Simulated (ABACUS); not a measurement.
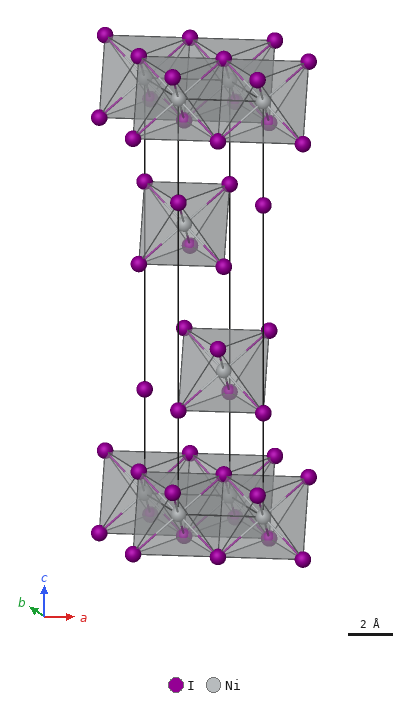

Fig. 1: The structure as given in the input (polyhedral view of the cell 3 times as large as that of the calculation, set on its symmetry axes, seen slightly off an axis; polyhedra are completed across the faces of the cell).

## Band-structure run of NiI2 (part 1 of 3)

System: NiI2 (R-3m, 3 atoms in the cell).
Method: Kohn-Sham DFT of a periodic cell, PBEsol, GBRV ultrasoft 1.5 PBEsol, spin-polarised (ABACUS 3.10.1).

The structure derives from an entry of the Crystallography Open Database.

Input
```
INPUT_PARAMETERS
suffix              NiI2
calculation         scf
basis_type          pw
pseudo_dir          ./
symmetry            1
dft_functional      pbesol
ecutwfc             40
pseudo_rcut         10
nspin               2
nbands              27
ks_solver           dav
smearing_method     fd
smearing_sigma      0.00367493
scf_thr             1e-08
scf_nmax            100
mixing_type         broyden
mixing_beta         0.4
cal_force           1
cal_stress          1
ecutrho             320
out_chg             1
kpar                4
```

File STRU
```
ATOMIC_SPECIES
I 126.9045 i_pbesol_v1.uspp.F.UPF
Ni 58.6934 ni_pbesol_v1.4.uspp.F.UPF

LATTICE_CONSTANT
1.8897261246

LATTICE_VECTORS
1.9460000000 1.1235236238 6.5446666667
-1.9460000000 1.1235236238 6.5446666667
0.0000000000 -2.2470472477 6.5446666667

ATOMIC_POSITIONS
Cartesian

I
0.0
2
0.0000000000 -0.0000000001 14.7255000001 1 1 1 mag 0
0.0000000000 0.0000000000 4.9085000000 1 1 1 mag 0

Ni
0.0
1
0.0000000000 0.0000000000 0.0000000000 1 1 1 mag 1
```

File KPT
```
K_POINTS
0
Gamma
6 6 6 0 0 0
```

Run on 4 threads of AMD EPYC (Zen 4), 16 GiB of memory available, shared host.

Run as:
```bash
OMP_NUM_THREADS=1 mpirun -np 4 abacus > log
```

Log
```
ABACUS v3.10.1

               Atomic-orbital Based Ab-initio Computation at UStc

 ------------------------------------------------------------------------------------

 READING GENERAL INFORMATION
                           global_out_dir = OUT.NiI2/
                           global_in_card = INPUT
                               pseudo_dir = ./
                              orbital_dir =
                                    DSIZE = 4
                                    GSIZE = 1

 READING UNITCELL INFORMATION
                                    ntype = 2
                  lattice constant (Bohr) = 1.88973
              lattice constant (Angstrom) = 1

 READING ATOM TYPE 1
                               atom label = I
                      L=0, number of zeta = 1
                      L=1, number of zeta = 1
                      L=2, number of zeta = 1
             number of atom for this type = 2
               magnetization of element 1 = 0

 READING ATOM TYPE 2
                               atom label = Ni
                      L=0, number of zeta = 1
                      L=1, number of zeta = 1
                      L=2, number of zeta = 1
             number of atom for this type = 1
               magnetization of element 2 = 1

                        TOTAL ATOM NUMBER = 3
CARTESIAN COORDINATES ( UNIT =       1.889726124600 Bohr ).
    atom                   x                   y                   z     mag                  vx                  vy                  vz
tauc_I1            0.0000000000       -0.0000000001       14.7255000001  0.0000        0.0000000000        0.0000000000        0.0000000000
tauc_I2            0.0000000000       -0.0000000000        4.9085000000  0.0000        0.0000000000        0.0000000000        0.0000000000
tauc_Ni1            0.0000000000        0.0000000000        0.0000000000  1.0000        0.0000000000        0.0000000000        0.0000000000

                          Volume (Bohr^3) = 579.376
                             Volume (A^3) = 85.8545

 Lattice vectors: (Cartesian coordinate: in unit of a_0)
               +1.946            +1.12352            +6.54467
               -1.946            +1.12352            +6.54467
                   +0            -2.24705            +6.54467
 Reciprocal vectors: (Cartesian coordinate: in unit of 2 pi/a_0)
            +0.256937           +0.148343          +0.0509321
            -0.256937           +0.148343          +0.0509321
                   +0           -0.296686          +0.0509321
 The esolver type has been set to : ksdft_pw

                PAO radial cut off (Bohr) = 10

 Read in pseudopotential file is i_pbesol_v1.uspp.F.UPF
                     pseudopotential type = US
          exchange-correlation functional = PBEsol
                 nonlocal core correction = 1
                        valence electrons = 7
                                     lmax = 2
                           number of zeta = 2
                     number of projectors = 6
                           L of projector = 0
                           L of projector = 0
                           L of projector = 1
                           L of projector = 1
                           L of projector = 2
                           L of projector = 2
 XC functional updated to : pbesol
          exchange-correlation functional = PBESOL
                PAO radial cut off (Bohr) = 10

 Read in pseudopotential file is ni_pbesol_v1.4.uspp.F.UPF
                     pseudopotential type = US
          exchange-correlation functional = PBEsol
                 nonlocal core correction = 1
                        valence electrons = 18
                                     lmax = 2
                           number of zeta = 5
                     number of projectors = 6
                           L of projector = 0
                           L of projector = 0
                           L of projector = 1
                           L of projector = 1
                           L of projector = 2
                           L of projector = 2
 XC functional updated to : pbesol
          exchange-correlation functional = PBESOL
     initial pseudo atomic orbital number = 21
 The readin total magnetization is 1

 SETUP THE ELECTRONS NUMBER
             electron number of element I = 7
       total electron number of element I = 14
            electron number of element Ni = 18
      total electron number of element Ni = 18
            AUTOSET number of electrons:  = 32
                           occupied bands = 16
                                   NBANDS = 27
                                   NLOCAL = 27

%%%%%%%%%%%%%%%%%%%%%%%%%%%%%%%%%%%%%%%%%%%%%%%%%%%%%%%%%%%%%%%%%%%%%%%%%%%%%%%%%%%%%%%%%%%%%%%%%%%%%%%%%%
 Warning: the number of valence electrons in pseudopotential > 10 for Ni: [Ar] 3d8 4s2
 Pseudopotentials with additional electrons can yield (more) accurate outcomes, but may be less efficient.
 If you're confident that your chosen pseudopotential is appropriate, you can safely ignore this warning.
%%%%%%%%%%%%%%%%%%%%%%%%%%%%%%%%%%%%%%%%%%%%%%%%%%%%%%%%%%%%%%%%%%%%%%%%%%%%%%%%%%%%%%%%%%%%%%%%%%%%%%%%%%

 SETUP THE PLANE WAVE BASIS
 energy cutoff for charge/potential (unit:Ry) = 160
            fft grid for charge/potential = [ 54, 54, 54 ]
                        fft grid division = [ 1, 1, 1 ]
        big fft grid for charge/potential = [ 75, 75, 75 ]
                                     nbxx = 421875
                                     nrxx = 157464

 SETUP PLANE WAVES FOR CHARGE/POTENTIAL
                    number of plane waves = 19843
                         number of sticks = 1177

 PARALLEL PW FOR CHARGE/POTENTIAL
     PROC   COLUMNS(POT)             PW
        1           1177          19843
 --------------- sum -------------------
        1           1177          19843
                            number of |g| = 1572
                                  max |g| = 14.4686
                                  min |g| = 0

 energy cutoff for dense charge/potential (unit:Ry) = 320
      fft grid for dense charge/potential = [ 75, 75, 75 ]
                                     nrxx = 421875

 SETUP PLANE WAVES FOR dense CHARGE/POTENTIAL
                    number of plane waves = 55961
                         number of sticks = 2351

 PARALLEL PW FOR dense CHARGE/POTENTIAL
     PROC   COLUMNS(POT)             PW
        1           2351          55961
 --------------- sum -------------------
        1           2351          55961
                            number of |g| = 4045
                                  max |g| = 28.9404
                                  min |g| = 0

----------- Double Check Mixing Parameters Begin ------------
mixing_type: broyden
mixing_beta: 0.4
mixing_gg0: 1
mixing_gg0_min: 0.1
mixing_beta_mag: 1.6
mixing_gg0_mag: 0
mixing_ndim: 8
----------- Double Check Mixing Parameters End ------------

 LATTICE VECTORS: (CARTESIAN COORDINATE: IN UNIT OF A0)
               +1.946            +1.12352            +6.54467
               -1.946            +1.12352            +6.54467
                   +0            -2.24705            +6.54467
                       right hand lattice = 1
                                   NORM_A = 6.91967
                                   NORM_B = 6.91967
                                   NORM_C = 6.91967
                           ALPHA (DEGREE) = 32.6669
                           BETA  (DEGREE) = 32.6669
                           GAMMA (DEGREE) = 32.6669

 The lattice vectors have been changed (STRU_SIMPLE.cif)

(for optimal symmetric configuration:)
                             BRAVAIS TYPE = 7
                     BRAVAIS LATTICE NAME = 07. Rhombohedral (Trigonal) cell
                                    ibrav = 7
                                    IBRAV = 7
                                  BRAVAIS = TRIGONAL (RHOMBOEDRIC) CELL
                       LATTICE CONSTANT A = 6.91967
                               COS(ALPHA) = 0.841823
Original cell was already a primitive cell.
                        ROTATION MATRICES = 12
              PURE POINT GROUP OPERATIONS = 12
                   SPACE GROUP OPERATIONS = 12
                                       C2 = 3
                                       C3 = 2
                                       C4 = 0
                                       C6 = 0
                                       S1 = 3
                                       S3 = 0
                                       S4 = 0
                                       S6 = 2
                              POINT GROUP = D_3d
                                       C2 = 3
                                       C3 = 2
                                       C4 = 0
                                       C6 = 0
                                       S1 = 3
                                       S3 = 0
                                       S4 = 0
                                       S6 = 2
               POINT GROUP IN SPACE GROUP = D_3d

 SETUP K-POINTS
                                    nspin = 2
                   Input type of k points = Monkhorst-Pack(Gamma)
                                   nkstot = 216
                       right hand lattice = 1
(for reciprocal lattice: )
                             BRAVAIS TYPE = 7
                     BRAVAIS LATTICE NAME = 07. Rhombohedral (Trigonal) cell
                                    ibrav = 7
                       right hand lattice = 1
(for k-lattice: )
                             BRAVAIS TYPE = 7
                     BRAVAIS LATTICE NAME = 07. Rhombohedral (Trigonal) cell
                                    ibrav = 7
                       right hand lattice = 1
                        ROTATION MATRICES = 12
                               nkstot_ibz = 32
K-POINTS REDUCTION ACCORDING TO SYMMETRY
     IBZ    DIRECT_X    DIRECT_Y    DIRECT_Z  WEIGHT  ibz2bz
       1  0.00000000  0.00000000  0.00000000  0.0046       0
       2  0.16666667  0.00000000  0.00000000  0.0278       1
       3  0.33333333  0.00000000  0.00000000  0.0278       2
       4  0.50000000  0.00000000  0.00000000  0.0139       3
       5  0.16666667  0.16666667  0.00000000  0.0278       7
       6  0.33333333  0.16666667  0.00000000  0.0556       8
       7  0.50000000  0.16666667  0.00000000  0.0556       9
       8 -0.16666667  0.33333333  0.00000000  0.0556      10
       9 -0.16666667  0.16666667  0.00000000  0.0278      11
      10  0.33333333  0.33333333  0.00000000  0.0278      14
      11  0.50000000  0.33333333  0.00000000  0.0556      15
      12 -0.33333333  0.33333333  0.00000000  0.0278      16
      13  0.50000000  0.50000000  0.00000000  0.0139      21
      14  0.16666667  0.16666667  0.16666667  0.0093      43
      15  0.33333333  0.16666667  0.16666667  0.0278      44
      16  0.50000000  0.16666667  0.16666667  0.0278      45
      17 -0.33333333  0.16666667  0.16666667  0.0278      46
      18 -0.16666667  0.16666667  0.16666667  0.0278      47
      19  0.33333333  0.33333333  0.16666667  0.0278      50
      20  0.50000000  0.33333333  0.16666667  0.0556      51
      21 -0.33333333  0.16666667  0.33333333  0.0556      52
      22 -0.16666667  0.33333333  0.16666667  0.0556      53
      23  0.50000000  0.50000000  0.16666667  0.0278      57
      24  0.50000000  0.33333333 -0.16666667  0.0556      58
      25 -0.16666667  0.50000000  0.16666667  0.0278      59
      26  0.33333333  0.33333333 -0.16666667  0.0278      64
      27  0.33333333  0.33333333  0.33333333  0.0093      86
      28  0.50000000  0.33333333  0.33333333  0.0278      87
      29 -0.33333333  0.33333333  0.33333333  0.0278      88
      30  0.50000000  0.50000000  0.33333333  0.0278      93
[... 2 further k points ...]

                               nkstot now = 32
[... K-POINTS DIRECT COORDINATES: 32 rows ...]

           k-point number in this process = 8
       minimum distributed K point number = 8
[... stars of the k points ...]
                             nks(nspin=2) = 16
                          nkstot(nspin=2) = 64

[... K-POINTS CARTESIAN COORDINATES: 16 rows ...]

[... K-POINTS DIRECT COORDINATES: 16 rows ...]

 SETUP PLANE WAVES FOR WAVE FUNCTIONS
     energy cutoff for wavefunc (unit:Ry) = 40
              fft grid for wave functions = [ 54, 54, 54 ]
                    number of plane waves = 3069
                         number of sticks = 341

 PARALLEL PW FOR WAVE FUNCTIONS
     PROC   COLUMNS(POT)             PW
        1            341           3069
 --------------- sum -------------------
        1            341           3069

 SETUP NONLOCAL PSEUDOPOTENTIALS IN PLANE WAVE BASIS
 I non-local projectors:
 projector 1 L=0
 projector 2 L=0
 projector 3 L=1
 projector 4 L=1
 projector 5 L=2
 projector 6 L=2
 Ni non-local projectors:
 projector 1 L=0
 projector 2 L=0
 projector 3 L=1
 projector 4 L=1
 projector 5 L=2
 projector 6 L=2
      TOTAL NUMBER OF NONLOCAL PROJECTORS = 54

 Init Non-Local PseudoPotential table :
 Init Non-Local-Pseudopotential done.

                                     npwx = 2484

 Make real space PAO into reciprocal space.
       max mesh points in Pseudopotential = 771
     dq(describe PAO in reciprocal space) = 0.01
                                    max q = 763

 number of pseudo atomic orbitals for I is 2
WARNING: norm of atomic wavefunction # 2 of atomic type I is 0.99999, renormalized
```
